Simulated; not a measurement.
**Al2O3 (R-3c): Ru_Al, q = −1**

Aim: the structure, spin and electronic states of Ru_Al in Al2O3 (R-3c) with charge −1. The model is a cell of 80 host atoms with 1 Al taken out and 1 Ru put in.

Calculated with an electronic-structure code; plane-wave PAW DFT, PBEsol; relaxation and single points of a defect supercell at fixed charge in a uniform background.

## Step 1: The structure

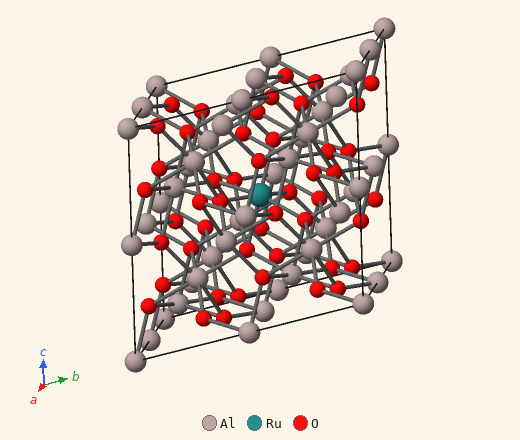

Start, viewed slightly off an axis; aluminium light grey, ruthenium teal, oxygen red. Bonds to atoms that aren't drawn are left out. Some periodic images of atoms are drawn too.

The cell holds 80 atoms: 31 Al, 1 Ru and 48 O. Cell: a = 10.278 Å, b = 10.278 Å, c = 10.278 Å, α = 55.3°, β = 55.3°, γ = 55.3°. It derives from Al2O3 (space group R-3c). Nearest the centre at fractional (0.426, 0.426, 0.426): Ru2 at 0.00 Å, O49 at 1.86 Å, O20 at 1.86 Å, O26 at 1.86 Å, O47 at 1.97 Å, O25 at 1.97 Å, O18 at 1.97 Å, Al1 at 2.66 Å. The cell carries charge −1.

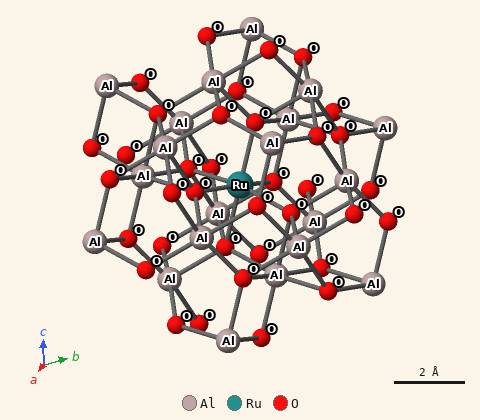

The atoms within 5 Å of the centre.

Known beforehand: the electronic dielectric constant, (3.29, 3.29, 3.26), and the static one, (9.66, 9.66, 11.75), from a response run on this crystal (DFPT, PBEsol) at that run's own cell.

The cell's shortest repeat is 9.5 Å.

## Step 2: Geometry, PBEsol

Each atom starts 0.05 Å or so off its site in a random direction: a symmetric start keeps its symmetry, and would miss off-centre moves and Jahn–Teller distortions. Forces are taken at one point at (¼, ¼, ¼). The cell holds 1 electron more than the neutral one, with a uniform background that keeps it neutral on the whole.

qm1.relax/input.yaml reads:

```yaml
crystal:
  lattice:
    - [4.77330533, 2.75586912, 8.67524507]
    - [-4.77330533, 2.75586912, 8.67524507]
    - [0.0, -5.51173823, 8.67524507]
  atoms:
    - { symbol: Al, position: [0.3239766, 0.3239766, 0.3239766] }
    - { symbol: Ru, position: [0.4260234, 0.4260234, 0.4260234] }
    - { symbol: Al, position: [0.0739766, 0.0739766, 0.0739766] }
    - { symbol: Al, position: [0.1760234, 0.1760234, 0.1760234] }
    - { symbol: O, position: [0.22208415, 0.02791585, 0.375] }
    - { symbol: O, position: [0.47208415, 0.125, 0.27791585] }
    - { symbol: O, position: [0.02791585, 0.375, 0.22208415] }
    - { symbol: O, position: [0.375, 0.22208415, 0.02791585] }
    - { symbol: O, position: [0.125, 0.27791585, 0.47208415] }
    - { symbol: O, position: [0.27791585, 0.47208415, 0.125] }
    - { symbol: Al, position: [0.3239766, 0.3239766, 0.8239766] }
    - { symbol: Al, position: [0.4260234, 0.4260234, 0.9260234] }
    - { symbol: Al, position: [0.0739766, 0.0739766, 0.5739766] }
    - { symbol: Al, position: [0.1760234, 0.1760234, 0.6760234] }
    - { symbol: O, position: [0.22208415, 0.02791585, 0.875] }
    - { symbol: O, position: [0.47208415, 0.125, 0.77791585] }
    - { symbol: O, position: [0.02791585, 0.375, 0.72208415] }
    - { symbol: O, position: [0.375, 0.22208415, 0.52791585] }
    - { symbol: O, position: [0.125, 0.27791585, 0.97208415] }
    - { symbol: O, position: [0.27791585, 0.47208415, 0.625] }
    - { symbol: Al, position: [0.3239766, 0.8239766, 0.3239766] }
    - { symbol: Al, position: [0.4260234, 0.9260234, 0.4260234] }
    - { symbol: Al, position: [0.0739766, 0.5739766, 0.0739766] }
    - { symbol: Al, position: [0.1760234, 0.6760234, 0.1760234] }
    - { symbol: O, position: [0.22208415, 0.52791585, 0.375] }
    - { symbol: O, position: [0.47208415, 0.625, 0.27791585] }
    - { symbol: O, position: [0.02791585, 0.875, 0.22208415] }
    - { symbol: O, position: [0.375, 0.72208415, 0.02791585] }
    - { symbol: O, position: [0.125, 0.77791585, 0.47208415] }
    - { symbol: O, position: [0.27791585, 0.97208415, 0.125] }
    - { symbol: Al, position: [0.3239766, 0.8239766, 0.8239766] }
    - { symbol: Al, position: [0.4260234, 0.9260234, 0.9260234] }
    - { symbol: Al, position: [0.0739766, 0.5739766, 0.5739766] }
    - { symbol: Al, position: [0.1760234, 0.6760234, 0.6760234] }
    - { symbol: O, position: [0.22208415, 0.52791585, 0.875] }
    - { symbol: O, position: [0.47208415, 0.625, 0.77791585] }
    - { symbol: O, position: [0.02791585, 0.875, 0.72208415] }
    - { symbol: O, position: [0.375, 0.72208415, 0.52791585] }
    - { symbol: O, position: [0.125, 0.77791585, 0.97208415] }
    - { symbol: O, position: [0.27791585, 0.97208415, 0.625] }
    - { symbol: Al, position: [0.8239766, 0.3239766, 0.3239766] }
    - { symbol: Al, position: [0.9260234, 0.4260234, 0.4260234] }
    - { symbol: Al, position: [0.5739766, 0.0739766, 0.0739766] }
    - { symbol: Al, position: [0.6760234, 0.1760234, 0.1760234] }
    - { symbol: O, position: [0.72208415, 0.02791585, 0.375] }
    - { symbol: O, position: [0.97208415, 0.125, 0.27791585] }
    - { symbol: O, position: [0.52791585, 0.375, 0.22208415] }
    - { symbol: O, position: [0.875, 0.22208415, 0.02791585] }
    - { symbol: O, position: [0.625, 0.27791585, 0.47208415] }
    - { symbol: O, position: [0.77791585, 0.47208415, 0.125] }
    - { symbol: Al, position: [0.8239766, 0.3239766, 0.8239766] }
    - { symbol: Al, position: [0.9260234, 0.4260234, 0.9260234] }
    - { symbol: Al, position: [0.5739766, 0.0739766, 0.5739766] }
    - { symbol: Al, position: [0.6760234, 0.1760234, 0.6760234] }
    - { symbol: O, position: [0.72208415, 0.02791585, 0.875] }
    - { symbol: O, position: [0.97208415, 0.125, 0.77791585] }
    - { symbol: O, position: [0.52791585, 0.375, 0.72208415] }
    - { symbol: O, position: [0.875, 0.22208415, 0.52791585] }
    - { symbol: O, position: [0.625, 0.27791585, 0.97208415] }
    - { symbol: O, position: [0.77791585, 0.47208415, 0.625] }
    - { symbol: Al, position: [0.8239766, 0.8239766, 0.3239766] }
    - { symbol: Al, position: [0.9260234, 0.9260234, 0.4260234] }
    - { symbol: Al, position: [0.5739766, 0.5739766, 0.0739766] }
    - { symbol: Al, position: [0.6760234, 0.6760234, 0.1760234] }
    - { symbol: O, position: [0.72208415, 0.52791585, 0.375] }
    - { symbol: O, position: [0.97208415, 0.625, 0.27791585] }
    - { symbol: O, position: [0.52791585, 0.875, 0.22208415] }
    - { symbol: O, position: [0.875, 0.72208415, 0.02791585] }
    - { symbol: O, position: [0.625, 0.77791585, 0.47208415] }
    - { symbol: O, position: [0.77791585, 0.97208415, 0.125] }
    - { symbol: Al, position: [0.8239766, 0.8239766, 0.8239766] }
    - { symbol: Al, position: [0.9260234, 0.9260234, 0.9260234] }
    - { symbol: Al, position: [0.5739766, 0.5739766, 0.5739766] }
    - { symbol: Al, position: [0.6760234, 0.6760234, 0.6760234] }
    - { symbol: O, position: [0.72208415, 0.52791585, 0.875] }
    - { symbol: O, position: [0.97208415, 0.625, 0.77791585] }
    - { symbol: O, position: [0.52791585, 0.875, 0.72208415] }
    - { symbol: O, position: [0.875, 0.72208415, 0.52791585] }
    - { symbol: O, position: [0.625, 0.77791585, 0.97208415] }
    - { symbol: O, position: [0.77791585, 0.97208415, 0.625] }
  host:
    repeats: [2, 2, 2]
    atoms:
      - { symbol: Al, position: [0.6479532, 0.6479532, 0.6479532] }
      - { symbol: Al, position: [0.8520468, 0.8520468, 0.8520468] }
      # ... 8 more atoms of the perfect host
total_charge: -1
basis:
  ecutwfc: 420
  xc_grid: 2
hamiltonian:
  xc: pbesol
  pseudopotentials: { kind: paw, paw: { folder: soft_1 }, xc_functional: pbe }
kpoints:
  mp_grid: { grid: [1, 1, 1], shift: [0.25, 0.25, 0.25] }
scf:
  occupations: { method: fixed }
  max_iter: 60
output:
  forces: true
  charged_corrections:
    epsilon: [3.29, 3.29, 3.26]
    static_epsilon: [9.66, 9.66, 11.75]
    defect_position: [0.426023, 0.426023, 0.426023]
relax:
  f_tol: 0.02
  max_steps: 80
  random_displacement: { amplitude: 0.05, seed: 9174 }
checkpoint:
  write: "../qm1.relax.run"
  compress: false
  write_wavefunctions: true
  write_every: 100000
```

Run with:

```sh
$ dft run input.yaml --threads 4 --pin off --max-ram 15073MiB --backend cpu --events-out ev --progress --plain --runs-dir out
```

Numbers of over 12 decimals in the logs are rounded to 6 here.

Output:

```text
[... repeated set-up lines and file paths are left out, and long positions are rounded to six places ...]
Engine: dft, aarch64-unknown-linux-gnu
Pseudopotentials: kind: paw
Pseudopotential: Al, paw, valence charge 3, recommended cutoff 420 eV (normal), soft_1/Al.paw
Pseudopotential: Ru, paw, valence charge 16, recommended cutoff 420 eV (normal), soft_1/Ru.paw
Pseudopotential: O, paw, valence charge 6, recommended cutoff 420 eV (normal), soft_1/O.paw
Functional definition: PBEsol
  exchange = pbesol_x
  correlation = pbesol_c
Crystal: 80 atoms, lattice volume = 684.717 Å³
Basis set: ecut = 420 eV, 13355 PW (Γ), exchange–correlation on 144×144×144 points (8 copies of the dense FFT grid, shifted against one another)
Bands: 279, of which v1, the nominal top of the filled ones, is band 199 counted from 1 (198 counted from 0)
Symmetry: 1 space group operations
k-points: 1
Non-local potential: Al, projectors of the file, l = 0: 2, l = 1: 2, l = 2: 1
Non-local potential: Ru, projectors of the file, l = 0: 3, l = 1: 2, l = 2: 2, l = 3: 1
Non-local potential: O, projectors of the file, l = 0: 2, l = 1: 2, l = 2: 1
PAW form: soft (Blöchl's): semilocal exchange-correlation on the pseudo side does not see the compensation charge
PAW frozen core: Al, regenerated for the run's functional, and the local potential with it (the file was generated under x = pbe(κ = 0.804, μ = 0.219515), c = pbe(β = 0.066725))
PAW frozen core: Ru, regenerated for the run's functional, and the local potential with it (the file was generated under x = pbe(κ = 0.804, μ = 0.219515), c = pbe(β = 0.066725))
PAW frozen core: O, regenerated for the run's functional, and the local potential with it (the file was generated under x = pbe(κ = 0.804, μ = 0.219515), c = pbe(β = 0.066725))
PAW one-centre angular grid: Al, 110 points (default); XC on 64 Gauss nodes
PAW one-centre angular grid: Ru, 590 points (default); XC on 64 Gauss nodes
PAW one-centre angular grid: O, 110 points (default); XC on 64 Gauss nodes
Initial density: superposition of atomic densities (chi_scale 0.1, normalization cell, long waves kept (reshape's long-wave potential 0.26 eV rms))
Initial wavefunctions: pseudopotential atomic-orbital guess
Functional: x = pbesol(κ = 0.804, μ = 0.123457), c = pbesol(β = 0.046)
SCF iter   1: F=—  HF=-49126.407849 eV  |F-HF|=—  |Δ(HF+E_count)|=         —  Δρ=1.14e-1  dr2=9.09e1  ethr=3.10e-3  ⟨swp⟩=5.0  Hψ=839  notcnv=0  defer=77
preconditioner: auto → Resta (q_TF=auto, 2.492 Å⁻¹)  ε∞=3.4  [insulator: Δε(μ)=3.199 eV  Ē_g=18.064 eV  n_scr=174 (ndim 8)  ℏωp=28.0 eV  f_vac=0.000  ε∞_Penn≈3.4]
SCF iter   2: F=—  HF=-49102.589608 eV  |F-HF|=—  |Δ(HF+E_count)|=    2.38e1  Δρ=4.17e-2  dr2=7.15e0  ethr=3.10e-3  ⟨swp⟩=3.0  Hψ=496  notcnv=0  defer=77
SCF iter   3: F=—  HF=-49101.042451 eV  |F-HF|=—  |Δ(HF+E_count)|=    1.55e0  Δρ=2.02e-2  dr2=1.59e0  ethr=1.80e-3  ⟨swp⟩=2.0  Hψ=291  notcnv=0  defer=76
SCF iter   4: F=—  HF=-49100.771568 eV  |F-HF|=—  |Δ(HF+E_count)|=   2.71e-1  Δρ=4.27e-3  dr2=9.28e-2  ethr=4.01e-4  ⟨swp⟩=2.0  Hψ=487  notcnv=0  defer=78
SCF iter   5: F=—  HF=-49100.755195 eV  |F-HF|=—  |Δ(HF+E_count)|=   1.64e-2  Δρ=1.20e-3  dr2=6.06e-3  ethr=2.33e-5  ⟨swp⟩=3.0  Hψ=384  notcnv=0  defer=78
SCF iter   6: F=—  HF=-49100.757915 eV  |F-HF|=—  |Δ(HF+E_count)|=   2.72e-3  Δρ=3.83e-4  dr2=1.02e-3  ethr=1.52e-6  ⟨swp⟩=2.0  Hψ=479  notcnv=0  defer=78
SCF iter   7: F=—  HF=-49100.757998 eV  |F-HF|=—  |Δ(HF+E_count)|=   8.33e-5  Δρ=1.58e-4  dr2=1.99e-4  ethr=2.55e-7  ⟨swp⟩=3.0  Hψ=405  notcnv=0  defer=78
SCF iter   8: F=-49100.757987 eV  HF=-49100.757985 eV  |F-HF|=2.38e-6  |Δ(HF+E_count)|=   1.32e-5  Δρ=3.52e-5  dr2=9.72e-6  ethr=2.51e-9  ⟨swp⟩=4.0  Hψ=890  notcnv=0
SCF 1 converged in 8 iterations: F = -49100.757987 eV  dr2 = 9.72e-6
  greatest PAW one-centre occupation: 1.000 electrons in one spin orbital (limit 2), on the Ru atom at site 1 (counted from 0), in its partial waves of l = 0
relax step   1: F+E_penalty+E_count = -49100.75798741 eV  Δ(F+E_penalty+E_count) = +0.000e0 eV  max|allowed force component| = 7.973e0 eV/Å  Δτ_max = 0.0000 Å  (8 SCF iters, dr2 threshold 1.00e-5 eV, accepted)
[... the SCF cycles and remarks between the steps are left out from here to the last step ...]
relax step   2: F+E_penalty+E_count = -49103.77381810 eV  Δ(F+E_penalty+E_count) = -3.016e0 eV  max|allowed force component| = 2.606e0 eV/Å  Δτ_max = 0.1063 Å  (6 SCF iters, dr2 threshold 1.00e-4 eV, accepted)
relax step   3: F+E_penalty+E_count = -49104.81933394 eV  Δ(F+E_penalty+E_count) = -1.046e0 eV  max|allowed force component| = 3.548e-1 eV/Å  Δτ_max = 0.0963 Å  (6 SCF iters, dr2 threshold 1.00e-4 eV, accepted)
relax step   4: F+E_penalty+E_count = -49104.86869685 eV  Δ(F+E_penalty+E_count) = -4.936e-2 eV  max|allowed force component| = 7.907e-2 eV/Å  Δτ_max = 0.0277 Å  (6 SCF iters, dr2 threshold 7.87e-6 eV, accepted)
SCF iter   1: F=—  HF=-49104.870404 eV  |F-HF|=—  |Δ(HF+E_count)|=         —  Δρ=3.16e-4  dr2=8.12e-4  ethr=1.92e-6  ⟨swp⟩=4.0  Hψ=535  notcnv=0  defer=78
SCF iter   2: F=—  HF=-49104.870192 eV  |F-HF|=—  |Δ(HF+E_count)|=   2.12e-4  Δρ=1.64e-4  dr2=2.30e-4  ethr=2.04e-7  ⟨swp⟩=1.0  Hψ=287  notcnv=0  defer=77
SCF iter   3: F=—  HF=-49104.870112 eV  |F-HF|=—  |Δ(HF+E_count)|=   8.01e-5  Δρ=4.58e-5  dr2=1.30e-5  ethr=5.77e-8  ⟨swp⟩=2.0  Hψ=350  notcnv=0  defer=76
SCF iter   4: F=—  HF=-49104.870604 eV  |F-HF|=—  |Δ(HF+E_count)|=   4.92e-4  Δρ=1.80e-5  dr2=2.04e-6  ethr=3.27e-9  ⟨swp⟩=2.0  Hψ=390  notcnv=0  defer=76
SCF iter   5: F=—  HF=-49104.870603 eV  |F-HF|=—  |Δ(HF+E_count)|=   4.82e-7  Δρ=4.97e-6  dr2=1.59e-7  ethr=5.12e-10  ⟨swp⟩=2.0  Hψ=401  notcnv=0  defer=76
SCF iter   6: F=-49104.870603 eV  HF=-49104.870603 eV  |F-HF|=1.53e-8  |Δ(HF+E_count)|=   2.12e-8  Δρ=2.13e-6  dr2=2.69e-8  ethr=2.51e-11  ⟨swp⟩=4.0  Hψ=795  notcnv=0
SCF 5 converged in 6 iterations: F = -49104.870603 eV  dr2 = 2.69e-8
relax step   5: F+E_penalty+E_count = -49104.87060327 eV  Δ(F+E_penalty+E_count) = -1.906e-3 eV  max|allowed force component| = 7.980e-3 eV/Å  Δτ_max = 0.0033 Å  (6 SCF iters, accepted)
NSCF: frozen V_eff on 1 k-points
the band table was solved once a step of the walk had ended and its energy, with any forces and stress, was formed, with the checks that follow a solve (1440 applications of the Hamiltonian). They found nothing against the state; [...]
SCF converged after 6 iterations
Free energy (F): -49104.870603 eV
Harris-Foulkes:  -49104.870603 eV  (|F-HF|=1.53e-8)
Internal energy: -49104.870603 eV  (E = F + TS)
E sigma→0 (E₀):  -49104.870603 eV
Fermi energy:    11.225229 eV
--- Per-component energies (eV) ---
  E_band       = 308.109666
  E_kinetic    = 9554.940602
  E_local      = -18184.655373  (includes V_loc(G=0)·N_el)
  E_nonlocal   = 3245.022409
  E_hartree    = 6911.009217
  E_xc         = -4820.962523
  E_vxc        = -5611.491113  (∫ρ·V_xc dr)
  E_paw        = -25169.070797  (= ΣΔE_a)
  E_vpaw       = -2517.757490  (= ΣTr[D̂ρ^β])
  E_aug_tail   = 0.038759  (compensation charges beyond the density's cutoff)
  E_ewald      = -20643.733326
  E_core_change = 2.540427  (= ΣΔE_core)
  E_smearing   = -0.000000  (= −TS)
  E_closure    = -0.000000  (closes the sum)
  E_deformation_potential = -18.804681  (in the stress; not in F)
  Σ components = -49104.870603   (vs F -49104.870603, Δ=0.00e0)
--- Forces (eV/Å), atoms counted from 1 ---
  atom   1  Al     0.00004812    -0.00017952    -0.00733082
  atom   2  Ru     0.00017939     0.00040186     0.00797978
  [... 15 atoms left out ...]
  atom  18  O      0.00042996    -0.00106164     0.00227708
  [... 1 atom left out ...]
  atom  20  O     -0.00031422     0.00082502     0.00109308
  [... 4 atoms left out ...]
  atom  25  O     -0.00042753    -0.00164754     0.00153912
  atom  26  O      0.00128263    -0.00128787     0.00143891
  [... 20 atoms left out ...]
  atom  47  O     -0.00045474     0.00177828     0.00097890
  [... 1 atom left out ...]
  atom  49  O     -0.00065477     0.00082625     0.00149675
  [... 3 atoms left out ...]
  atom  53  Al    -0.00224583     0.00255312     0.00087314
  [... 9 atoms left out ...]
  atom  63  Al    -0.00001801    -0.00315979     0.00053085
  [... 17 atoms left out ...]
  max |Σ_I F_I| component: 1.94e-5 eV/Å
--- Charged-cell corrections in eV (Makov–Payne, q = -1.000 e, ε = [9.660, 9.660, 11.750]) ---
  F (periodic)     = -49104.870603  (uncorrected; the corrections below are reported, never added to it)
  E_corr1          = +0.228800  (monopole, q²α_M/2ε̄L, of the cell on which ε is isotropic)
  F Makov-Payne    = -49104.641804  (F + E_corr1; no measured alignment; for a localised charge, not one spread in a band: unchecked)
  no potential alignment in this run, which stands beside a crystal: run the host's input off dft write-host-input, and read the two finished runs by dft place-levels (neither reads a slab, a wire or a sheet, whose cell leaves a vacuum)
--- Band table (eV) ---
  k-point 0: bands = ["-60.4462", "-30.6249", "-30.6039", "-30.6038", [... 271 left out ...] "20.8042", "20.8196", "20.9318", "20.9469"]
--- Relaxed structure (5 steps of the walk, 5 accepted, 0 SCFs on fresh bases) ---
  F+E_penalty+E_count = -49104.87060327 eV   max|allowed force component| = 7.980e-3 eV/Å
  atoms:
    - { symbol: Al, position: [0.324797, 0.325265, 0.324941] }
    - { symbol: Ru, position: [0.422322, 0.422797, 0.422477] }
    [... 15 atoms left out ...]
    - { symbol: O, position: [0.373570, 0.205326, 0.534388] }
    [... 1 atom left out ...]
    - { symbol: O, position: [0.264116, 0.476239, 0.641591] }
    [... 4 atoms left out ...]
    - { symbol: O, position: [0.204867, 0.534732, 0.373692] }
    - { symbol: O, position: [0.475765, 0.641916, 0.264255] }
    [... 20 atoms left out ...]
    - { symbol: O, position: [0.534254, 0.374024, 0.205024] }
    [... 1 atom left out ...]
    - { symbol: O, position: [0.641429, 0.264581, 0.475925] }
    [... 3 atoms left out ...]
    - { symbol: Al, position: [0.573680, 0.078134, 0.572959] }
    [... 9 atoms left out ...]
    - { symbol: Al, position: [0.572804, 0.574147, 0.077826] }
    [... 17 atoms left out ...]
```

It took 38 s on 4 threads of Arm Neoverse V2, shared host; peak memory 1.4 GiB.

The steps of the relaxation:

```tsv
step	energy less that of the first step (eV)	largest force component (eV/Å)
1	0.0000	7.9733
2	-3.0158	2.6060
3	-4.0613	0.3548
4	-4.1107	0.0791
5	-4.1126	0.0080
```

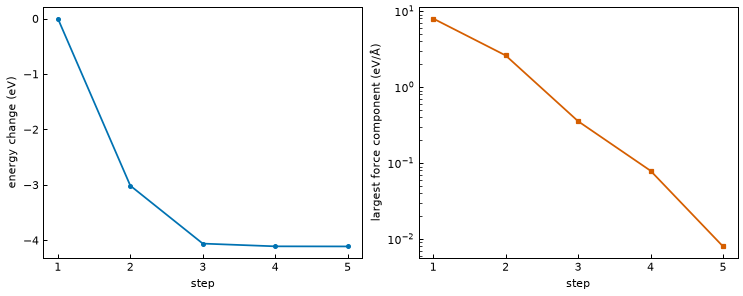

Energy and largest force along the relaxation.

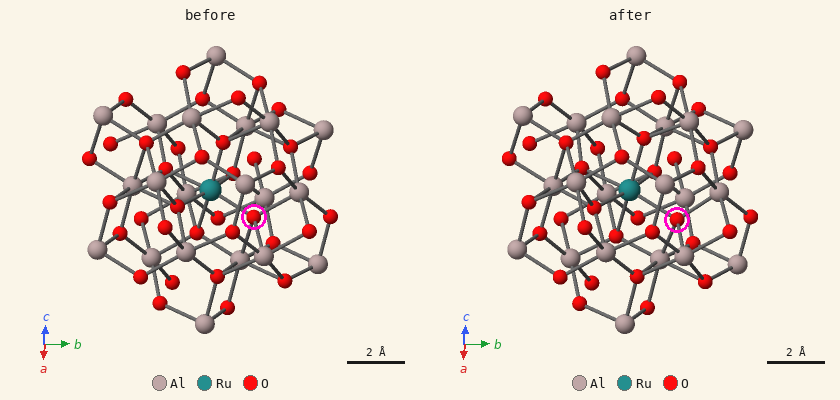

Before and after: the atoms that start within 5 Å of the centre. O26, which moves most, is ringed if it is among them.

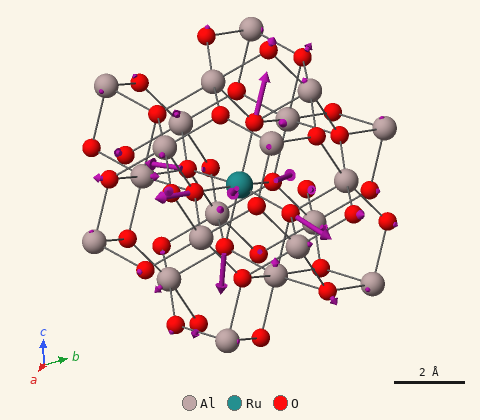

Displacements in the relaxation from the typed sites near the centre, exaggerated, the mean shift taken out; the longest in the cell stands for 0.16 Å.

The atoms that moved most (Å, from the sites as typed, ahead of the random displacement, the mean shift of all atoms taken out):

```tsv
atom	dx	dy	dz	length
O26	-0.061	0.132	0.057	0.156
O20	-0.083	-0.118	0.057	0.156
O49	0.144	-0.013	0.057	0.156
O18	0.075	-0.086	-0.105	0.155
O25	-0.112	-0.022	-0.105	0.155
O47	0.037	0.108	-0.105	0.155
Ru2	0.000	0.000	-0.094	0.094
O67	-0.008	0.017	0.034	0.039
```

The largest force component ends at 0.0080 eV/Å, within the tolerance of 0.02 eV/Å. The energy fell by 4.11 eV, counted from the randomly displaced start.

Neighbours of Ru2 at the end:

```tsv
atom	distance (Å)
O49	2.060
O20	2.060
O26	2.060
O47	2.065
O25	2.065
O18	2.065
Al1	2.538
Al33	2.756
Al63	2.757
Al53	2.757
```

[end of part 1 of 2]

[Logs are printed without paths, hosts, clocks, repeated set-up lines and the standing remarks that a program may print on its own settings, such as how far it seeks lower states.]

[Hosts, paths, dates, database ids (printed as entryN), source tags and the programs' standing remarks are cut or masked in the printed files.]

[A defect's name tells the site on which it was built; relaxed atoms can leave that site.]

[For some hosts the program warned that the k-mesh of the response run may be too coarse for force constants and the static dielectric constant; such warnings are not shown here.]
